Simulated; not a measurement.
# GaPO₄: crystal structure

GaPO₄ in the trigonal space group P3₁21, with a = 4.910 Å and c = 11.144 Å. This is the relaxed structure, by PBE with D3(BJ) dispersion.

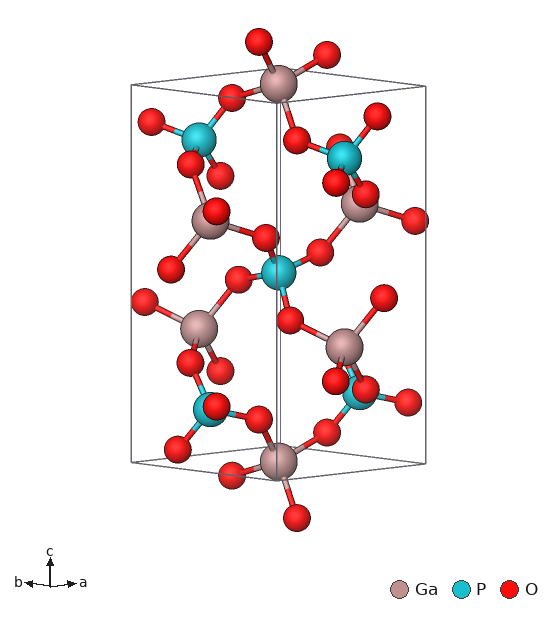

Thin lines mark the conventional cell. Atoms beyond the cell are drawn where they complete the neighbours of those inside.

Each Ga has four O neighbours, 1.83–1.85 Å away, at the corners of a tetrahedron. Each P has four O neighbours, 1.55 Å away, at the corners of a tetrahedron. No two GaO₄ tetrahedra have an atom in common. No two PO₄ tetrahedra have an atom in common. Each O is bound to one Ga and one P. Taken together, the bonds run through the whole crystal in three dimensions.

With 3 formula units in a cell of 232.6 Å³ the density is 3.53 g/cm³.

Measured cost: 53 s on 8 threads of Arm Neoverse V1, shared host (cell relaxation, PBE+D3(BJ), GaPO4, 18 atoms, k-mesh 6×6×2, cutoff 420 eV).
